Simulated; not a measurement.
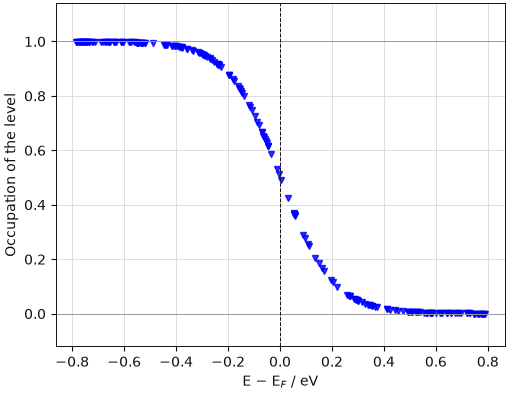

Occupations of the one-electron levels of the k mesh against their energy, from a run on MnGe, space group P2_13 (No. 198), 8 atoms in the cell, with the program.

**Name the smearing function and its width.**

Fermi-Dirac smearing with a width of 0.1 eV. The occupations stay between 0 and 1 and have long exponential tails; the slope at the Fermi level is 1/(4 × width).

Time and hardware: the run behind this (8 atoms in its input) took 97 s on one thread of Intel Xeon at 2.5 GHz (Skylake/Cascade Lake). The host was shared, so the time is rough. The program was a development build.
